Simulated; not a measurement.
# Capture of an electron: V_Si in SiO₂

A Si vacancy (V_Si) in SiO₂ (P3₁21), in a supercell of 72 atoms. It takes up an electron and goes from charge 0 to −1, without light: the energy goes into the lattice (PBE curves).

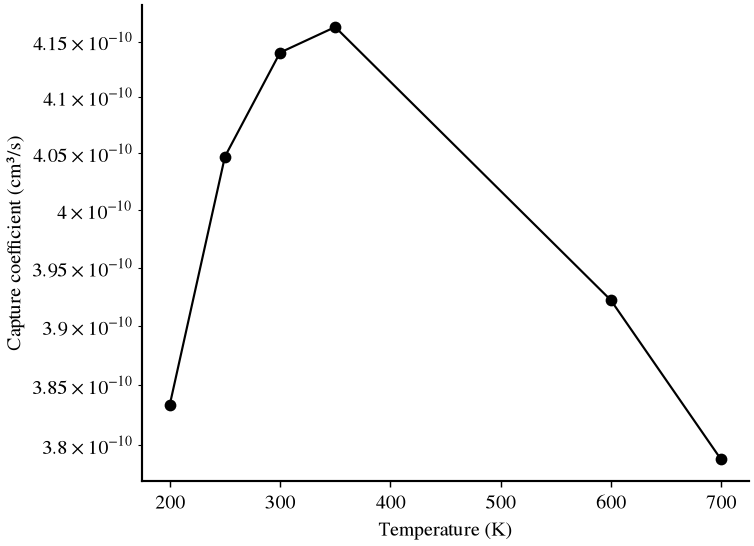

At 300 K the coefficient is 4.1 × 10⁻¹⁰ cm³/s. With 1 × 10¹⁷ such defects per cm³ a free electron would last about 2.4 × 10⁻⁸ s if nothing else caught it; capture with light isn't counted. From 200 to 700 K it changes by a factor of 1.0. Only one effective coordinate of the defect is counted, no long-range polar vibration of the host. In PBE each capture sets 2.41 eV free, which goes into vibrations; as the gap is too small there, the true figure may well be larger. Such rates depend exponentially on the curves, so errors of a power of ten or more are common, and a semilocal functional misplaces the level.

Unless a measurement is named, the values are calculated.

Measured cost of this study's runs, whether or not they are used above, all on 4 threads of Arm Neoverse V1, shared host:

| run | level | formula | atoms | charge | k-mesh | cutoff | runs | wall time |
| --- | --- | --- | --- | --- | --- | --- | --- | --- |
| relaxation of atoms | PBE, spin-polarised | Si23O48 | 71 | -1 | 1×1×1 | 420 eV | 2 | 4.3 to 4.8 min each |
| relaxation of atoms | PBE | Si23O48 | 71 | 0 | 1×1×1 | 420 eV | 1 | 2.5 min |
| relaxation of atoms | PBE, spin-polarised | Si23O48 | 71 | 0 | 1×1×1 | 420 eV | 1 | 4.5 min |
| relaxation of atoms | PBE | SiO2 | 18 | 0 | 2×2×1 | 420 eV | 1 | 1.4 s |
| SCF and fields at the nuclei, from a saved state | PBE, spin-polarised | Si23O48 | 71 | -1 | 1×1×1 | 420 eV | 2 | 15 s each |
| SCF, from a saved state | PBE | Si23O48 | 71 | 0 | 1×1×1 | 420 eV | 8 | 3.7 to 24 s each |
| SCF and fields at the nuclei, from a saved state | PBE, spin-polarised | Si23O48 | 71 | 0 | 1×1×1 | 420 eV | 1 | 17 s |
| SCF | PBE | SiO2 | 18 | 0 | 2×2×1 | 420 eV | 1 | 1 s |
| SCF and bands | PBE | SiO2 | 9 | 0 | 7×7×5 | 420 eV | 2 | 13 to 15 s each |
| SCF, from a saved state | PBE, spin-polarised | Si23O48 | 71 | -1 | 1×1×1 | 420 eV | 5 | 8.5 to 26 s each |
| SCF | PBE | Si23O48 | 71 | 0 | 1×1×1 | 820 eV | 1 | 33 s |
| SCF, from a saved state | PBE | Si23O48 | 71 | 0 | 1×1×1 | 820 eV | 4 | 30 to 32 s each |
| SCF and states at listed k-points, from a saved state | PBE | SiO2 | 9 | 0 | 7×7×5 | 420 eV | 1 | 2.9 s |
| capture-carriers (post-processing) | PBE | Si23O48 | 71 | -1 | – | – | 1 | 0.26 s |

Each time is that of one step. Some steps read the files of earlier runs, which need not all be listed here.
